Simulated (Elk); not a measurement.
# Which kernel shows the exciton? All-electron spectra of BAs (F-43m)

Can a cheap TDDFT kernel stand in for the Bethe-Salpeter equation in BAs (F-43m)?

Calculated with Elk 11.2.3 (patched build); PBE with a scissors shift, linear response and BSE, all-electron APW+lo.

## 1. The structure

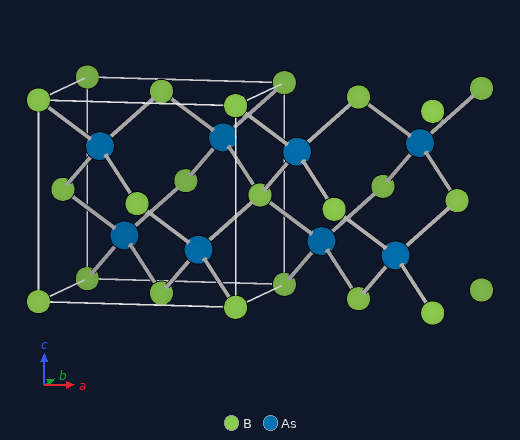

The cell as given, slightly off an axis (boron green, arsenic blue). 2×1×1 cells are drawn. This picture shows the conventional cell, with its axes. Bonds to atoms that aren't drawn are left out. Some periodic images of atoms are drawn too.

The cell and positions come from the Crystallography Open Database and are kept as given unless a step says otherwise.

## 2. Ground state

Contents of elk.in:

```
tasks
  0

xctype
  20

rgkmax
  8.5

gmaxvr
  18.0

lmaxapw
  10

lmaxo
  8

nxlo
  2

lorbcnd
  .true.

autolinengy
  .true.

tshift
  .false.

ngridk
  8 8 8

swidth
  0.0005

maxscl
  80

sppath
  './'

avec
  -0.0000000000 4.5136108487 4.5136108487
  4.5136108487 -0.0000000000 4.5136108487
  4.5136108487 4.5136108487 -0.0000000000

atoms
  2
  'B.in'
  1
  0.0000000000 0.0000000000 0.0000000000
  'As.in'
  1
  0.2500000000 0.2500000000 0.2500000000
```

Started as:

```console
OMP_NUM_THREADS=4 elk > log
```

Numbers of over 12 decimals in the logs are rounded to 6 here.

The log of the run:

```text
┌─────────────────────────┐
│ Elk code version 11.2.3 │
└─────────────────────────┘

All units are atomic (Hartree, Bohr, etc.)

┌─────────────────────────────────────────────────┐
│ Ground-state run starting from atomic densities │
└─────────────────────────────────────────────────┘

Lattice vectors :
  -0.000000000       4.513610849       4.513610849
   4.513610849      -0.000000000       4.513610849
   4.513610849       4.513610849      -0.000000000

Reciprocal lattice vectors :
 -0.6960264761      0.6960264761      0.6960264761
  0.6960264761     -0.6960264761      0.6960264761
  0.6960264761      0.6960264761     -0.6960264761

Unit cell volume      :    183.9087251
Brillouin zone volume :    1.348768055

Muffin-tin inner radius fraction :   0.1000000000E-01

Nuclei treated as point charges

Species : 1 (B)
 parameters loaded from : B.in
 name : boron
 nuclear charge    :   -5.000000000
 electronic charge :    5.000000000
 atomic mass :    19707.24742
 muffin-tin radius :    1.653814996
 number of radial points in muffin-tin :    593
 inner part over the whole radius :   0.9982433238E-02
 number on inner part of muffin-tin    :    404
 approximate nuclear radius :   0.4534157419E-04
 number of mesh points to nuclear radius :    162
 atomic positions (lattice), magnetic fields (Cartesian) :
  1 :   0.00000000  0.00000000  0.00000000    0.00000000  0.00000000  0.00000000

Species : 2 (As)
 parameters loaded from : As.in
 name : arsenic
 nuclear charge    :   -33.00000000
 electronic charge :    33.00000000
 atomic mass :    136573.7220
 muffin-tin radius :    2.205086662
 number of radial points in muffin-tin :    993
 inner part over the whole radius :   0.9951774363E-02
 number on inner part of muffin-tin    :    701
 approximate nuclear radius :   0.7712558785E-04
 number of mesh points to nuclear radius :    343
 atomic positions (lattice), magnetic fields (Cartesian) :
  1 :   0.25000000  0.25000000  0.25000000    0.00000000  0.00000000  0.00000000

Total number of atoms per unit cell :    2
Total muffin-tin volume :    63.85972064
 ratio of muffin-tin to unit cell volume :   0.3472359488

Spin treatment :
 spin-unpolarised

Number of Bravais lattice symmetries :   48
Number of crystal symmetries         :   24
Crystal has no inversion symmetry
Complex Hermitian eigensolver will be used

k-point grid :      8     8     8
k-point offset :    0.000000000       0.000000000       0.000000000
k-point set is reduced with full crystal symmetry group
Total number of k-points :       43

Muffin-tin radius times maximum |G+k| :    8.500000000
 using average radius
Maximum |G+k| for APW functions       :    4.405398610
Maximum (1/2)|G+k|²                   :    9.703768457
Maximum |G| for potential and density :    18.00000000
Constant for pseudocharge density :   10
 order of it for each species :   17  17
[...]
core electron kinetic       :      2152.0059343939
 Coulomb                     :     -4534.1274402592
 Coulomb potential           :     -3538.5106640520
 nuclear-nuclear             :     -297.55418670631
 electron-nuclear            :     -4939.9831111682
 Hartree                     :      703.40985761537
 Madelung                    :     -2764.8721082332
 xc potential                :     -115.83759825796
 exchange                    :     -86.168257910400
 correlation                 :     -1.798527
 electron entropic           :    -0.97892606208857E-12
 total energy                :     -2286.3521528766

Difference between fixed linearisation and Fermi energies (dlefe) :  -0.1892801539

Density of states at Fermi energy :   0.1999988297E-06
 (states/Hartree/unit cell)

Estimated indirect band gap :   0.6879975953E-01
 from k-point 1 to k-point 22
Estimated direct band gap   :   0.1474091731
 at k-point 1

Charges :
 core                        :    20.00000000
 valence                     :    18.00000000
 interstitial                :    3.177529692
 muffin-tins (core leakage)
  species : 1 (B)
   atom 1                    :    3.917673504     (  0.1840180227E-03)
  species : 2 (As)
   atom 1                    :    30.90479680     (  0.4833061685E-03)
 total in muffin-tins        :    34.82247031
 total calculated charge     :    37.99940664
 total charge                :    38.00000000
 error                       :   0.5933623948E-03

[... loops left out ...]

┌──────────────────┐
│ Loop number : 15 │
└──────────────────┘

Energies :
 Fermi                       :     0.303156
 sum of occupied eigenvalues :     -1314.6239780091
 electron kinetic            :      2336.7005089056
 core electron kinetic       :      2151.7973601870
 Coulomb                     :     -4534.6756583068
 Coulomb potential           :     -3536.9303084923
 nuclear-nuclear             :     -297.55418670631
 electron-nuclear            :     -4942.5157128019
 Hartree                     :      705.39424120132
 Madelung                    :     -2766.2105040607
 xc potential                :     -114.39417842249
 exchange                    :     -86.170645867182
 correlation                 :     -1.803521
 electron entropic           :    -0.97895886612253E-12
 total energy                :     -2285.9493159965

Difference between fixed linearisation and Fermi energies (dlefe) :  -0.1853216131

Density of states at Fermi energy :   0.1999988337E-06
 (states/Hartree/unit cell)

Estimated indirect band gap :   0.4410307830E-01
 from k-point 1 to k-point 22
Estimated direct band gap   :   0.1206603298
 at k-point 1

Charges :
 core                        :    20.00000000
 valence                     :    18.00000000
 interstitial                :    3.224357814
 muffin-tins (core leakage)
  species : 1 (B)
   atom 1                    :    3.626381575     (  0.1879581348E-03)
  species : 2 (As)
   atom 1                    :    31.14926061     (  0.4731097833E-03)
 total in muffin-tins        :    34.77564219
 total calculated charge     :    37.99938349
 total charge                :    38.00000000
 error                       :   0.6165097368E-03

┌──────────────────────────────┐
│ Self-consistent loop stopped │
└──────────────────────────────┘

Warning : core states of species 1 leak from the muffin-tin :   0.1879581348E-03

Warning : core states of species 2 leak from the muffin-tin :   0.4731097833E-03

Wrote STATE.OUT
```

It took 29 s on 4 threads of Arm Neoverse V1, shared host; peak memory 0.14 GiB; 1.7 min of CPU time.

Gap 1.20 eV, least direct gap 3.28 eV on this mesh.

## 3. TB09 potential

The TB09 potential is fitted to give wider gaps than a GGA at the cost of a density functional; the difference of the two least direct gaps sets the scissors shift.

Changes to elk.in since step 2:

```diff
@@ -4,3 +4,3 @@
 xctype
-  20
+  100 208 12
 
@@ -18,9 +18,3 @@
 
-nxlo
-  2
-
 lorbcnd
-  .true.
-
-autolinengy
   .true.
@@ -37,3 +31,12 @@
 maxscl
-  80
+  35
+
+mixtype
+  3
+
+epspot
+  1.e-5
+
+epsengy
+  1.0
```

Started as:

```console
OMP_NUM_THREADS=4 elk > log
```

The log of the run:

```text
┌─────────────────────────┐
│ Elk code version 11.2.3 │
└─────────────────────────┘

All units are atomic (Hartree, Bohr, etc.)

┌─────────────────────────────────────────────────┐
│ Ground-state run starting from atomic densities │
└─────────────────────────────────────────────────┘

Lattice vectors :
  -0.000000000       4.513610849       4.513610849
   4.513610849      -0.000000000       4.513610849
   4.513610849       4.513610849      -0.000000000

Reciprocal lattice vectors :
 -0.6960264761      0.6960264761      0.6960264761
[...]
species : 2 (As)
   atom 1                    :    31.15929414     (  0.4315554618E-03)
 total in muffin-tins        :    34.75396554
 total calculated charge     :    37.99950375
 total charge                :    38.00000000
 error                       :   0.4962475629E-03

Tran-Blaha '09 constant c :    1.209494930

┌──────────────────────────────┐
│ Self-consistent loop stopped │
└──────────────────────────────┘

Warning : core states of species 1 leak from the muffin-tin :   0.1532345154E-03

Warning : core states of species 2 leak from the muffin-tin :   0.4315554618E-03

Wrote STATE.OUT
[key lines of the parts left out:]
total energy                :     -2197.8069077984
```

Run time: 84 s. Hardware: 4 threads; peak memory 0.15 GiB.

Gap 1.79 eV, least direct gap 3.84 eV on this mesh. The potential's own target was not met, but the gap had settled. The shift taken is 0.555 eV.

## 4. Shifted mesh for spectra

Spectra converge faster on a mesh shifted off the symmetry points, so the states are solved again there.

Changes to elk.in since step 3:

```diff
@@ -4,3 +4,3 @@
 xctype
-  100 208 12
+  20
 
@@ -18,3 +18,9 @@
 
+nxlo
+  2
+
 lorbcnd
+  .true.
+
+autolinengy
   .true.
@@ -25,3 +31,3 @@
 ngridk
-  8 8 8
+  4 4 4
 
@@ -31,12 +37,9 @@
 maxscl
-  35
+  80
 
-mixtype
-  3
+vkloff
+  0.05 0.15 0.25
 
-epspot
-  1.e-5
-
-epsengy
-  1.0
+nempty
+  10
```

Started as:

```console
OMP_NUM_THREADS=4 elk > log
```

The log of the run:

```text
┌─────────────────────────┐
│ Elk code version 11.2.3 │
└─────────────────────────┘

All units are atomic (Hartree, Bohr, etc.)

┌─────────────────────────────────────────────────┐
│ Ground-state run starting from atomic densities │
└─────────────────────────────────────────────────┘

Lattice vectors :
  -0.000000000       4.513610849       4.513610849
   4.513610849      -0.000000000       4.513610849
   4.513610849       4.513610849      -0.000000000

Reciprocal lattice vectors :
 -0.6960264761      0.6960264761      0.6960264761
[...]
species : 1 (B)
   atom 1                    :    3.628625084     (  0.1880015166E-03)
  species : 2 (As)
   atom 1                    :    31.15402574     (  0.4732874542E-03)
 total in muffin-tins        :    34.78265082
 total calculated charge     :    37.99936748
 total charge                :    38.00000000
 error                       :   0.6325187279E-03

┌──────────────────────────────┐
│ Self-consistent loop stopped │
└──────────────────────────────┘

Warning : core states of species 1 leak from the muffin-tin :   0.1880015166E-03

Warning : core states of species 2 leak from the muffin-tin :   0.4732874542E-03

Wrote STATE.OUT
[key lines of the parts left out:]
total energy                :     -2285.9457455502
```

The job ended after 42 s (4 threads; peak memory 0.15 GiB; 2.6 min of CPU time).

Gap 1.40 eV, least direct gap 3.29 eV on this mesh.

## 5. Independent particles

The simplest spectrum: a sum over transitions, no local fields.

Changes to elk.in since step 4:

```diff
@@ -1,3 +1,4 @@
 tasks
-  0
+  120
+  121
 
@@ -33,8 +34,2 @@
 
-swidth
-  0.0005
-
-maxscl
-  80
-
 vkloff
@@ -44,2 +39,20 @@
   10
+
+swidth
+  0.00551
+
+scissor
+  0.02039
+
+gmaxrf
+  2.5
+
+wplot
+  256 100 0
+  0.0 0.4718
+
+optcomp
+  1 1
+  2 2
+  3 3
```

Started as:

```console
OMP_NUM_THREADS=4 elk > log
```

The log of the run:

```text
┌─────────────────────────────────┐
│ Elk code version 11.2.3 started │
└─────────────────────────────────┘

Info(readinput): the functional depends on the density's gradient
 muffin-tin radial points multiplied by    2.00000
 (not where nrmtscf is given)

┌────────────────────┐
│ Current task : 120 │
└────────────────────┘
Info(checkmt): changed muffin-tin radius of species 1 (B) from   1.8000 to   1.6538
Info(checkmt): changed muffin-tin radius of species 2 (As) from   2.4000 to   2.2051

Info(genpmat): 1 of 64 k-points
Info(genpmat): 3 of 64 k-points
[... further progress lines ...]

Info(writepmat):
 momentum matrix elements written to file PMAT.OUT

┌────────────────────┐
│ Current task : 121 │
└────────────────────┘
Info(dielectric): 1 of 64 k-points
Info(dielectric): 2 of 64 k-points
[... further progress lines ...]

Info(dielectric):
 dielectric tensor written to EPSILON_ij.OUT
 optical conductivity written to SIGMA_ij.OUT
 for components
  i = 1, j = 1
  i = 2, j = 2
  i = 3, j = 3

┌──────────────────┐
│ Elk code stopped │
└──────────────────┘
```

Elapsed: 1.5 s, on 4 threads; peak memory 0.1 GiB.

ε(0) = 11.45, tallest peak 53.9 at 6.22 eV.

## 6. RPA with local fields

Local fields come in through the Hartree kernel.

Changes to elk.in since step 5:

```diff
@@ -1,4 +1,3 @@
 tasks
-  120
-  121
+  320
 
@@ -47,3 +46,3 @@
 gmaxrf
-  2.5
+  1.5
 
@@ -57,2 +56,5 @@
   3 3
+
+fxctype
+  1
```

Started as:

```console
OMP_NUM_THREADS=4 elk > log
```

The log of the run:

```text
┌─────────────────────────────────┐
│ Elk code version 11.2.3 started │
└─────────────────────────────────┘

Info(readinput): the functional depends on the density's gradient
 muffin-tin radial points multiplied by    2.00000
 (not where nrmtscf is given)

┌────────────────────┐
│ Current task : 320 │
└────────────────────┘
Info(checkmt): changed muffin-tin radius of species 1 (B) from   1.8000 to   1.6538
Info(checkmt): changed muffin-tin radius of species 2 (As) from   2.4000 to   2.2051
Info(tddftlr): 1 of 64 k-points
Info(tddftlr): 2 of 64 k-points
[... further progress lines ...]

Info(tddftlr):
 Dielectric tensor written to EPSILON_TDDFT_ij.OUT
 Inverse written to EPSINV_TDDFT_ij.OUT
 Macroscopic part written to EPSM_TDDFT_ij.OUT
 for components
  i = 1, j = 1
  i = 2, j = 2
  i = 3, j = 3

 Faraday angle parameters Δδ and Δβ written to FARADAY.OUT
 MOKE Kerr angle written to KERR_TDDFT.OUT
 Magnetic linear dichroism (MLD) spectrum written to MLD.OUT

 Note that the q-vector is zero and therefore the head of the
 tensor is a 3 × 3 matrix and the wings are 3 × ngrf matrices

┌──────────────────┐
│ Elk code stopped │
└──────────────────┘
```

Run time: 3.6 s. Hardware: 4 threads; peak memory 0.1 GiB.

ε(0) = 11.04, tallest peak 47.5 at 6.22 eV.

## 7. Bootstrap kernel

The bootstrap kernel is long-ranged and tied to the screening, and can bind an exciton.

Changes to elk.in since step 6:

```diff
@@ -58,3 +58,3 @@
 fxctype
-  1
+  210
```

Started as:

```console
OMP_NUM_THREADS=4 elk > log
```

The log of the run:

```text
┌─────────────────────────────────┐
│ Elk code version 11.2.3 started │
└─────────────────────────────────┘

Info(readinput): the functional depends on the density's gradient
 muffin-tin radial points multiplied by    2.00000
 (not where nrmtscf is given)

┌────────────────────┐
│ Current task : 320 │
└────────────────────┘
Info(checkmt): changed muffin-tin radius of species 1 (B) from   1.8000 to   1.6538
Info(checkmt): changed muffin-tin radius of species 2 (As) from   2.4000 to   2.2051
Info(tddftlr): 1 of 64 k-points
Info(tddftlr): 2 of 64 k-points
[...]
Info(tddftlr): done 10 bootstrap iterations
 head of matrix v⁻¹⸍² f_xc v⁻¹⸍² :   0.8021482648E-01
  multiplied by -4π gives α :   -1.008009238

Info(tddftlr):
 Dielectric tensor written to EPSILON_TDDFT_ij.OUT
 Inverse written to EPSINV_TDDFT_ij.OUT
 Macroscopic part written to EPSM_TDDFT_ij.OUT
 for components
  i = 1, j = 1
  i = 2, j = 2
  i = 3, j = 3

 Faraday angle parameters Δδ and Δβ written to FARADAY.OUT
 MOKE Kerr angle written to KERR_TDDFT.OUT
 Magnetic linear dichroism (MLD) spectrum written to MLD.OUT

 Note that the q-vector is zero and therefore the head of the
 tensor is a 3 × 3 matrix and the wings are 3 × ngrf matrices

┌──────────────────┐
│ Elk code stopped │
└──────────────────┘
```

Run time: 3.6 s. Hardware: 4 threads; peak memory 0.1 GiB; 13 s of CPU time.

ε(0) = 11.89, tallest peak 46.0 at 6.12 eV.

## 8. Adiabatic LDA kernel

A local kernel lacks the 1/q² term that binds excitons in a solid.

Changes to elk.in since step 7:

```diff
@@ -58,3 +58,3 @@
 fxctype
-  210
+  3
```

Started as:

```console
OMP_NUM_THREADS=4 elk > log
```

The log of the run:

```text
┌─────────────────────────────────┐
│ Elk code version 11.2.3 started │
└─────────────────────────────────┘

Info(readinput): the functional depends on the density's gradient
 muffin-tin radial points multiplied by    2.00000
 (not where nrmtscf is given)

┌────────────────────┐
│ Current task : 320 │
└────────────────────┘
Info(checkmt): changed muffin-tin radius of species 1 (B) from   1.8000 to   1.6538
Info(checkmt): changed muffin-tin radius of species 2 (As) from   2.4000 to   2.2051
Info(tddftlr): 1 of 64 k-points
Info(tddftlr): 2 of 64 k-points
[... further progress lines ...]

Info(tddftlr):
 Dielectric tensor written to EPSILON_TDDFT_ij.OUT
 Inverse written to EPSINV_TDDFT_ij.OUT
 Macroscopic part written to EPSM_TDDFT_ij.OUT
 for components
  i = 1, j = 1
  i = 2, j = 2
  i = 3, j = 3

 Faraday angle parameters Δδ and Δβ written to FARADAY.OUT
 MOKE Kerr angle written to KERR_TDDFT.OUT
 Magnetic linear dichroism (MLD) spectrum written to MLD.OUT

 Note that the q-vector is zero and therefore the head of the
 tensor is a 3 × 3 matrix and the wings are 3 × ngrf matrices

┌──────────────────┐
│ Elk code stopped │
└──────────────────┘
```

Run time: 4.5 s. Hardware: 4 threads; peak memory 0.1 GiB.

ε(0) = 11.15, tallest peak 49.3 at 6.22 eV.

## 9. Inverse dielectric matrix

The static inverse dielectric matrix screens the electron-hole attraction in the next steps.

Changes to elk.in since step 8:

```diff
@@ -1,3 +1,3 @@
 tasks
-  320
+  180
 
@@ -46,3 +46,3 @@
 gmaxrf
-  1.5
+  2.5
 
@@ -56,5 +56,2 @@
   3 3
-
-fxctype
-  3
```

Started as:

```console
OMP_NUM_THREADS=4 elk > log
```

The log of the run:

```text
┌─────────────────────────────────┐
│ Elk code version 11.2.3 started │
└─────────────────────────────────┘

Info(readinput): the functional depends on the density's gradient
 muffin-tin radial points multiplied by    2.00000
 (not where nrmtscf is given)

┌────────────────────┐
│ Current task : 180 │
└────────────────────┘
Info(checkmt): changed muffin-tin radius of species 1 (B) from   1.8000 to   1.6538
Info(checkmt): changed muffin-tin radius of species 2 (As) from   2.4000 to   2.2051

Info(epsinv): 1 of 10 q-points
Info(epsinv): 2 of 10 q-points
[... further progress lines ...]

Info(writeepsinv):
 inverse RPA dielectric function, ϵ⁻¹(G,G',q,w), written to EPSINV.OUT

┌──────────────────┐
│ Elk code stopped │
└──────────────────┘
```

It took 42 s on 4 threads; peak memory 0.11 GiB.

(Part 1 of 2 ends here.)

[Paths, hosts, dates, memory and timing lines, banners, echoed tables and standing remarks are left out of the program output.]

[Logs are printed without paths, hosts, clocks, repeated set-up lines and the standing remarks that a program may print on its own settings, such as how far it seeks lower states.]

[Runs of the session that timed out or met a known fault of the program may be left out.]

[Hosts, paths, dates, database ids (printed as entryN), source tags and the programs' standing remarks are cut or masked in the printed files.]
